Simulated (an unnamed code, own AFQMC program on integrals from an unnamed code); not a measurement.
# CHBGe+ (doublet): AFQMC on the coupled-cluster ladder, cc-pVDZ, part 2 of 2

unnamed code, Gaussian basis, and an in-house AFQMC program on its integrals; all values are calculated; cc-pVDZ, frozen cores.

## (12) Phaseless AFQMC, single-determinant trial on UHF

It reads the integrals that the CCSD(T) run on this determinant wrote.

On the command line:

```
> afqmc ham --method phaseless --trial hf --walkers 120 --populations 1 --least-time 40 --time-step 0.005 --steps-per-block 20 --equilibration-blocks 112 --max-blocks 600 --target-error 0.0012000000000000001 --factor-cut 1e-05 --start spin_pure --seed 8001 --taylor-order 6
```

Log:

```text
orbitals 44  electrons 6 5  factors 352 of 639
reference energy -2138.05881671 Eh
CCSD correlation -0.26044705 Eh in 17 cycles, weight of the determinant in the CISD state 0.7387
energy of the start -2138.066172 Eh
 block  time / (1/Eh)  mean weight  energy / Eh
     1     0.100  0.9999  -2138.113108
     2     0.200  1.0009  -2138.139918
     3     0.300  1.0023  -2138.176199
     4     0.400  0.9999  -2138.200354
     5     0.500  1.0009  -2138.221354
     6     0.600  1.0002  -2138.218824
     7     0.700  1.0015  -2138.241146
     8     0.800  1.0019  -2138.260109
     9     0.900  1.0005  -2138.274118
    10     1.000  1.0010  -2138.292539
    18     1.800  1.0001  -2138.291868
    35     3.500  0.9997  -2138.302194
    52     5.200  0.9994  -2138.336523
    69     6.900  1.0008  -2138.317628
    86     8.600  1.0002  -2138.307099
   103    10.300  1.0008  -2138.343069
   120    12.000  1.0004  -2138.352671
   137    13.700  1.0013  -2138.320530
   154    15.400  1.0005  -2138.328107
   171    17.100  0.9992  -2138.354400
   188    18.800  0.9991  -2138.287558
   205    20.500  1.0003  -2138.305401
   222    22.200  1.0002  -2138.352558
   239    23.900  1.0005  -2138.340409
   256    25.600  1.0021  -2138.297385
   273    27.300  0.9987  -2138.306626
   290    29.000  1.0006  -2138.312988
   307    30.700  1.0002  -2138.338346
   324    32.400  1.0014  -2138.298474
   341    34.100  0.9992  -2138.303621
   358    35.800  1.0011  -2138.367976
   375    37.500  1.0015  -2138.368713
   392    39.200  1.0011  -2138.381549
   409    40.900  1.0017  -2138.300665
   426    42.600  0.9988  -2138.330060
   443    44.300  0.9991  -2138.314724
   460    46.000  0.9984  -2138.301750
   477    47.700  1.0004  -2138.320632
   494    49.400  1.0011  -2138.332755
   511    51.100  1.0012  -2138.326763
   528    52.800  0.9987  -2138.319246
   545    54.500  1.0020  -2138.322424
   562    56.200  1.0001  -2138.317974
   579    57.900  1.0016  -2138.309359
   596    59.600  0.9995  -2138.315902
   613    61.300  0.9982  -2138.314416
   630    63.000  1.0011  -2138.341865
   647    64.700  0.9999  -2138.300608
   664    66.400  0.9991  -2138.329771
   681    68.100  1.0007  -2138.330094
   698    69.800  0.9999  -2138.339978
blocks merged  error / Eh  count
     1  0.000814  600
     2  0.001051  300
     4  0.001322  150
     8  0.001628  75
    16  0.001463  37
    32  0.001740  18
    64  0.001538  9
energy -2138.326228 +/- 0.001740 Eh
```

Energy -58186.8209 ± 0.0474 eV. Caveats: constraint bias not in the error.

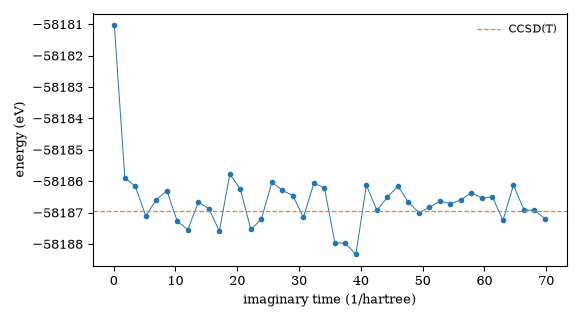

Block energies along the walk.

## (13) Free-projection AFQMC, CISD trial on UHF

It reads the integrals that the CCSD(T) run on this determinant wrote.

On the command line:

```
> afqmc ham --method free --trial cisd --walkers 60 --time-step 0.03 --max-blocks 80 --target-error 0.0004 --factor-cut 1e-05 --seed 7783 --times 0,0.21,0.42,0.81,1.2,1.8,2.4,3 --taylor-order 8
```

Log:

```text
orbitals 44  electrons 6 5  factors 352 of 639
reference energy -2138.05881671 Eh
CCSD correlation -0.26044705 Eh in 17 cycles, weight of the determinant in the CISD state 0.7387
repeat  energy at the last time / Eh  error
    10  -2138.333482  0.003237
    20  -2138.333347  0.002101
    30  -2138.332791  0.001669
    40  -2138.334627  0.001551
    50  -2138.333977  0.001413
    60  -2138.334014  0.001262
    70  -2138.334267  0.001137
    80  -2138.334065  0.001022
time / (1/Eh)  energy / Eh  error  mean overlap
  0.00  -2138.319573  0.000287  1.3541
  0.21  -2138.324614  0.000399  1.3503
  0.42  -2138.327649  0.000378  1.3529
  0.81  -2138.330513  0.000532  1.3603
  1.20  -2138.331598  0.000633  1.3617
  1.80  -2138.334315  0.000759  1.3400
  2.40  -2138.332926  0.000825  1.3858
  3.00  -2138.334065  0.001022  1.3936
energy -2138.334065 +/- 0.001022 Eh
```

Energy -58187.0342 ± 0.0278 eV. Caveats: remainder of the start not in the error; start is not spin pure; error above the target.

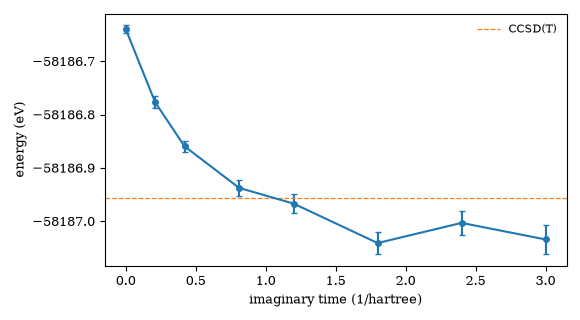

Energy against projection time, with error bars.

## (14) CCSD(T) on ROHF

Contents of in.yaml:

```yaml
crystal:
  periodic: [false, false, false]
  atoms:
    - {symbol: C, position_ang: [0.000000, 0.000000, 0.878425]}
    - {symbol: B, position_ang: [0.000000, 0.000000, -0.458675]}
    - {symbol: Ge, position_ang: [0.000000, 0.000000, -2.370375]}
    - {symbol: H, position_ang: [0.000000, 0.000000, 1.950625]}
basis:
  gaussian: {orbitals: cc-pVDZ}
total_charge: 1
magnetization: {spin_polarized: false, initial_magnetization: 1}
correlation: {method: ccsd_t, electrons: outside_noble_gas, hamiltonian_folder: ham}
```

On the command line:

```
> dft run in.yaml --threads 1 --pin off --events-out ev --progress --plain --max-ram 1843MiB
```

Log, shortened:

```text
Functional definition: HF
  name "HF"
  cite "Fock, Z. Phys. 61, 126 (1930) doi:10.1007/BF01340294"
  parent pbe
[...]
639 factors; integrals over basis functions are off by at most 1.3e-3 eV
[...]
mean field -58179.46047964 eV, -2138.0557371719 hartree, gradient 2.0e-6 eV, S^2 0.750000; 13 other end points of the search recorded, 0 dependent functions left out
[...]
determinant -58179.46047964 eV, -2138.0557371719 hartree, with singles and doubles -58186.66104012 eV, -2138.3203528888 hartree
determinant -58177.14931385 eV, -2137.9708033958 hartree, with singles and doubles -58185.48929057 eV, -2138.2772918874 hartree
determinant -58176.70946100 eV, -2137.9546391019 hartree, with singles and doubles -58183.31783350 eV, -2138.1974923119 hartree
determinant -58173.28387856 eV, -2137.8287512692 hartree, with singles and doubles -58181.73358975 eV, -2138.1392724280 hartree
unrestricted determinant -58179.84828974 eV, -2138.0699889303 hartree, S^2 1.4499
16 core orbitals not correlated: weight in the atoms' cores, before any rotation towards them, 0.999 or more for the frozen orbitals, at most 0.000 for the correlated occupied ones
reference -58179.46047964 eV, -2138.0557371719 hartree; 6, 5 occupied and 38, 39 virtual orbitals, 639 factors
second order -6.15109803 eV of doubles, -0.04119904 eV of singles
cycle   1  -7.20042737 eV  change    1.3e-4 eV  update   1.8e-3
[...]
cycle   9  -7.20083842 eV  change    2.7e-6 eV  update   7.6e-6
perturbative correction -0.32482027 eV, -0.0119369248 hartree
Total energy: -58186.98613833 eV, -2138.3323000278 hartree
```

Run time: 30 s. Hardware: 1 thread of Arm Neoverse V1, shared host; peak memory 0.35 GiB.

From the report: correlation -7.5257 eV; T1 0.026; largest double amplitude 0.09.

This run also writes the integrals to the folder ham.

## (15) CCSDT(Q) on ROHF

Changes to in.yaml since step 14:

```diff
@@ -11,2 +11,2 @@
 magnetization: {spin_polarized: false, initial_magnetization: 1}
-correlation: {method: ccsd_t, electrons: outside_noble_gas, hamiltonian_folder: ham}
+correlation: {method: ccsdt_q, electrons: outside_noble_gas}
```

Same command.

Log, shortened:

```text
Functional definition: HF
  name "HF"
  cite "Fock, Z. Phys. 61, 126 (1930) doi:10.1007/BF01340294"
  parent pbe
[...]
1099 factors; integrals over basis functions are off by at most 1.3e-7 eV
[...]
mean field -58179.46051900 eV, -2138.0557386185 hartree, gradient 2.4e-6 eV, S^2 0.750000; 12 other end points of the search recorded, 0 dependent functions left out
[...]
determinant -58179.46051900 eV, -2138.0557386185 hartree, with singles and doubles -58186.66108251 eV, -2138.3203544467 hartree
determinant -58177.14935715 eV, -2137.9708049871 hartree, with singles and doubles -58185.48933547 eV, -2138.2772935375 hartree
determinant -58176.70949655 eV, -2137.9546404083 hartree, with singles and doubles -58183.31787303 eV, -2138.1974937645 hartree
determinant -58173.28392194 eV, -2137.8287528631 hartree, with singles and doubles -58181.73363528 eV, -2138.1392741009 hartree
unrestricted determinant -58179.84833145 eV, -2138.0699904633 hartree, S^2 1.4499
16 core orbitals not correlated: weight in the atoms' cores, before any rotation towards them, 0.999 or more for the frozen orbitals, at most 0.000 for the correlated occupied ones
reference -58179.46051900 eV, -2138.0557386185 hartree; 6, 5 occupied and 38, 39 virtual orbitals, 1099 factors
second order -6.15111346 eV of doubles, -0.04119905 eV of singles
cycle   1  -6.80559119 eV  change   -6.1e-1 eV  update   1.1e-1
[...]
cycle  24  -7.57377814 eV  change    5.4e-7 eV  update   1.0e-6
perturbative correction -0.03254103 eV, -0.0011958607 hartree
Total energy: -58187.06683817 eV, -2138.3352656922 hartree
```

Run time: 97 s. Hardware: 1 thread of Arm Neoverse V1, shared host; peak memory 0.88 GiB.

From the report: correlation -7.6063 eV; T1 0.029; largest double amplitude 0.12.

## (16) Phaseless AFQMC, CISD trial on ROHF

It reads the integrals that the CCSD(T) run on this determinant wrote.

On the command line:

```
> afqmc ham --method phaseless --trial cisd --walkers 60 --populations 1 --least-time 40 --time-step 0.005 --steps-per-block 50 --equilibration-blocks 28 --max-blocks 300 --target-error 0.0004 --factor-cut 1e-05 --start spin_pure --seed 560 --release-times 0.24,0.51,0.99,1.62,2.4 --release-step 0.03 --release-every 4 --taylor-order 6
```

Log:

```text
orbitals 44  electrons 6 5  factors 352 of 639
reference energy -2138.05573717 Eh
CCSD correlation -0.26462590 Eh in 15 cycles, weight of the determinant in the CISD state 0.8344
energy of the start -2138.320363 Eh
 block  time / (1/Eh)  mean weight  energy / Eh
     1     0.250  1.0005  -2138.315821
     2     0.500  0.9992  -2138.316828
     3     0.750  0.9992  -2138.320243
     4     1.000  1.0003  -2138.318970
     5     1.250  0.9999  -2138.323741
     6     1.500  1.0021  -2138.324432
     7     1.750  0.9982  -2138.326929
     8     2.000  0.9992  -2138.323891
     9     2.250  0.9982  -2138.324757
    10     2.500  1.0004  -2138.329112
    17     4.250  1.0000  -2138.326475
    25     6.250  0.9982  -2138.352387
    33     8.250  0.9990  -2138.347400
    41    10.250  0.9995  -2138.346051
    49    12.250  1.0020  -2138.334937
    57    14.250  0.9985  -2138.330796
    65    16.250  0.9984  -2138.334267
    73    18.250  0.9992  -2138.331774
    81    20.250  0.9977  -2138.334292
    89    22.250  1.0001  -2138.329525
    97    24.250  0.9991  -2138.333337
   105    26.250  1.0015  -2138.342480
   113    28.250  1.0007  -2138.328408
   121    30.250  0.9988  -2138.330725
   129    32.250  0.9993  -2138.328720
   137    34.250  0.9999  -2138.335122
   145    36.250  0.9976  -2138.332334
   153    38.250  1.0003  -2138.330011
   161    40.250  1.0005  -2138.330500
   169    42.250  1.0008  -2138.330376
   177    44.250  1.0012  -2138.329648
   185    46.250  1.0022  -2138.331227
   193    48.250  1.0003  -2138.325349
   201    50.250  1.0014  -2138.330334
   209    52.250  0.9987  -2138.328820
   217    54.250  0.9996  -2138.343880
   225    56.250  1.0027  -2138.331662
   233    58.250  1.0004  -2138.338055
   241    60.250  0.9989  -2138.331055
   249    62.250  1.0013  -2138.324527
   257    64.250  1.0002  -2138.330640
   265    66.250  0.9993  -2138.328584
   273    68.250  0.9976  -2138.326167
   281    70.250  0.9997  -2138.332548
   289    72.250  1.0030  -2138.319018
   297    74.250  0.9999  -2138.349433
   305    76.250  0.9989  -2138.341898
   313    78.250  0.9994  -2138.323102
   321    80.250  0.9999  -2138.324723
blocks merged  error / Eh  count
     1  0.000402  300
     2  0.000519  150
     4  0.000619  75
     8  0.000737  37
    16  0.000848  18
    32  0.000649  9
released: time / (1/Eh)  energy / Eh  error  mean overlap
  0.24  -2138.334269  0.000695  0.9949
  0.51  -2138.335342  0.000687  0.9960
  0.99  -2138.335039  0.000659  1.0053
  1.62  -2138.334781  0.001041  1.0088
  2.40  -2138.335256  0.001201  0.9922
energy -2138.333194 +/- 0.000848 Eh
```

Energy -58187.0105 ± 0.0231 eV. Caveats: constraint bias not in the error; error above the target.

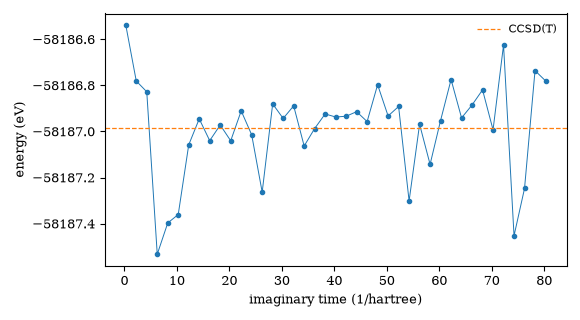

Block energies along the walk.

## (17) Phaseless AFQMC, single-determinant trial on ROHF

It reads the integrals that the CCSD(T) run on this determinant wrote.

On the command line:

```
> afqmc ham --method phaseless --trial hf --walkers 120 --populations 1 --least-time 40 --time-step 0.005 --steps-per-block 20 --equilibration-blocks 112 --max-blocks 600 --target-error 0.0012000000000000001 --factor-cut 1e-05 --start spin_pure --seed 8001 --taylor-order 6
```

Log:

```text
orbitals 44  electrons 6 5  factors 352 of 639
reference energy -2138.05573717 Eh
CCSD correlation -0.26462590 Eh in 15 cycles, weight of the determinant in the CISD state 0.8344
energy of the start -2138.055738 Eh
 block  time / (1/Eh)  mean weight  energy / Eh
     1     0.100  1.0001  -2138.105073
     2     0.200  1.0015  -2138.133574
     3     0.300  1.0025  -2138.168183
     4     0.400  1.0002  -2138.197408
     5     0.500  1.0012  -2138.219360
     6     0.600  1.0003  -2138.220028
     7     0.700  1.0016  -2138.241414
     8     0.800  1.0019  -2138.259529
     9     0.900  1.0007  -2138.272379
    10     1.000  1.0013  -2138.300367
    18     1.800  1.0001  -2138.316569
    35     3.500  1.0006  -2138.342304
    52     5.200  0.9991  -2138.336376
    69     6.900  1.0001  -2138.322251
    86     8.600  1.0003  -2138.308073
   103    10.300  1.0010  -2138.352024
   120    12.000  0.9994  -2138.315972
   137    13.700  1.0015  -2138.314809
   154    15.400  0.9997  -2138.302916
   171    17.100  0.9985  -2138.303429
   188    18.800  0.9997  -2138.306093
   205    20.500  1.0005  -2138.312745
   222    22.200  1.0015  -2138.333816
   239    23.900  1.0004  -2138.333911
   256    25.600  1.0022  -2138.282241
   273    27.300  0.9989  -2138.301752
   290    29.000  1.0004  -2138.314328
   307    30.700  0.9997  -2138.341027
   324    32.400  1.0005  -2138.313819
   341    34.100  0.9993  -2138.329380
   358    35.800  1.0005  -2138.403802
   375    37.500  1.0003  -2138.336969
   392    39.200  1.0005  -2138.364637
   409    40.900  1.0010  -2138.301716
   426    42.600  0.9979  -2138.315705
   443    44.300  0.9995  -2138.327424
   460    46.000  0.9979  -2138.319071
   477    47.700  1.0000  -2138.329128
   494    49.400  1.0022  -2138.344526
   511    51.100  1.0003  -2138.333985
   528    52.800  0.9979  -2138.299473
   545    54.500  1.0028  -2138.291689
   562    56.200  1.0005  -2138.322122
   579    57.900  1.0009  -2138.321002
   596    59.600  0.9978  -2138.308484
   613    61.300  0.9987  -2138.320505
   630    63.000  1.0003  -2138.310611
   647    64.700  0.9991  -2138.302036
   664    66.400  0.9998  -2138.316650
   681    68.100  1.0014  -2138.334620
   698    69.800  0.9988  -2138.307543
blocks merged  error / Eh  count
     1  0.000943  600
     2  0.001263  300
     4  0.001603  150
     8  0.001919  75
    16  0.002345  37
    32  0.002760  18
    64  0.003111  9
energy -2138.325887 +/- 0.002760 Eh
```

Energy -58186.8116 ± 0.0751 eV. Caveats: constraint bias not in the error; error above the target.

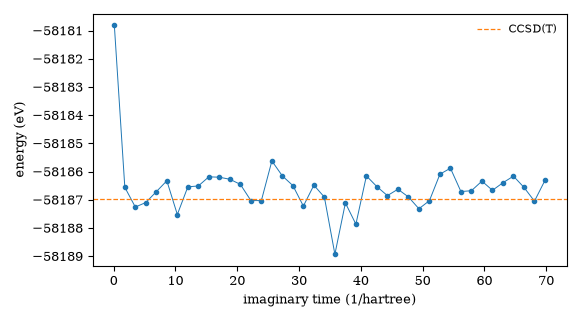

Block energies along the walk.

## (18) Free-projection AFQMC, CISD trial on ROHF

It reads the integrals that the CCSD(T) run on this determinant wrote.

On the command line:

```
> afqmc ham --method free --trial cisd --walkers 60 --time-step 0.03 --max-blocks 80 --target-error 0.0004 --factor-cut 1e-05 --seed 7783 --times 0,0.21,0.42,0.81,1.2,1.8,2.4,3 --taylor-order 8
```

Log:

```text
orbitals 44  electrons 6 5  factors 352 of 639
reference energy -2138.05573717 Eh
CCSD correlation -0.26462590 Eh in 15 cycles, weight of the determinant in the CISD state 0.8344
repeat  energy at the last time / Eh  error
    10  -2138.329777  0.001026
    20  -2138.332576  0.001225
    30  -2138.333676  0.001123
    40  -2138.333997  0.001058
    50  -2138.334019  0.000907
    60  -2138.334127  0.000819
    70  -2138.334086  0.000726
    80  -2138.333697  0.000646
time / (1/Eh)  energy / Eh  error  mean overlap
  0.00  -2138.320632  0.000235  1.2004
  0.21  -2138.325355  0.000261  1.2119
  0.42  -2138.328308  0.000312  1.2110
  0.81  -2138.331289  0.000366  1.2124
  1.20  -2138.332970  0.000449  1.2105
  1.80  -2138.334511  0.000569  1.2000
  2.40  -2138.334888  0.000620  1.1954
  3.00  -2138.333697  0.000646  1.2394
energy -2138.333697 +/- 0.000646 Eh
```

Energy -58187.0241 ± 0.0176 eV. Caveats: remainder of the start not in the error; error above the target.

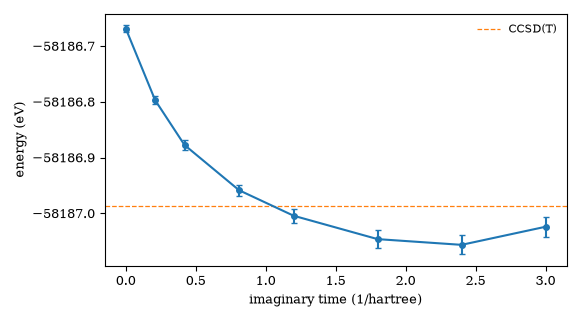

Energy against projection time, with error bars.

## (19) All levels side by side

On the UHF determinant, counted from CCSDT(Q) (a yardstick, not exact):

```tsv
level	energy (eV)	from CCSDT(Q) (kcal/mol)	statistical error (kcal/mol)
HF	-58179.5443	+173.58	
MP2	-58185.2090	+42.95	
CCSD	-58186.6314	+10.15	
CCSD(T)	-58186.9573	+2.63	
CCSDT(Q)	-58187.0716	0.00	
Phaseless AFQMC, CISD trial, step 0.005, 60 walkers	-58186.9532	+2.73	0.57
Phaseless AFQMC, single-determinant trial, step 0.005, 120 walkers	-58186.8209	+5.78	1.09
Free-projection AFQMC, CISD trial, step 0.03, 60 walkers	-58187.0342	+0.86	0.64
```

On the ROHF determinant, counted from CCSDT(Q) (a yardstick, not exact):

```tsv
level	energy (eV)	from CCSDT(Q) (kcal/mol)	statistical error (kcal/mol)
HF	-58179.4605	+175.41	
MP2	-58185.6528	+32.61	
CCSD	-58186.6613	+9.35	
CCSD(T)	-58186.9861	+1.86	
CCSDT(Q)	-58187.0668	0.00	
Phaseless AFQMC, CISD trial, step 0.005, 60 walkers	-58187.0105	+1.30	0.53
Phaseless AFQMC, single-determinant trial, step 0.005, 120 walkers	-58186.8116	+5.89	1.73
Free-projection AFQMC, CISD trial, step 0.03, 60 walkers	-58187.0241	+0.98	0.41
```

The functionals' totals stand on their own zeros and serve differences with other points: PBE -58223.281 eV; r2SCAN -58232.726 eV; PBE0 -58224.808 eV; B3LYP -58235.756 eV; wB97M-V -58230.527 eV; B2PLYP -58221.074 eV.

## (20) Outcome

The summary covers parts 1 to 2.

| quantity | value |
| --- | --- |
| CCSD(T) on UHF from CCSDT(Q) | +2.63 kcal/mol |
| Phaseless AFQMC, CISD trial on UHF from CCSDT(Q) | +2.73 ± 0.57 kcal/mol |
| Phaseless AFQMC, single-determinant trial on UHF from CCSDT(Q) | +5.78 ± 1.09 kcal/mol |
| Free-projection AFQMC, CISD trial on UHF from CCSDT(Q) | +0.86 ± 0.64 kcal/mol |
| CCSD(T) on ROHF from CCSDT(Q) | +1.86 kcal/mol |
| Phaseless AFQMC, CISD trial on ROHF from CCSDT(Q) | +1.30 ± 0.53 kcal/mol |
| Phaseless AFQMC, single-determinant trial on ROHF from CCSDT(Q) | +5.89 ± 1.73 kcal/mol |
| Free-projection AFQMC, CISD trial on ROHF from CCSDT(Q) | +0.98 ± 0.41 kcal/mol |

In words: On UHF the phaseless walk with the CISD trial lies +2.73 kcal/mol from CCSDT(Q), 5 times its error bar. Free projection has no constraint; at the last time it gives +0.86 ± 0.64 kcal/mol, and from a start that isn't spin pure other spins can mix in. On ROHF the phaseless walk with the CISD trial lies +1.30 kcal/mol from CCSDT(Q), within three error bars. Free projection has no constraint; at the last time it gives +0.98 ± 0.41 kcal/mol. Error bars are statistical and leave out the constraint, the time step and what remains of the start.
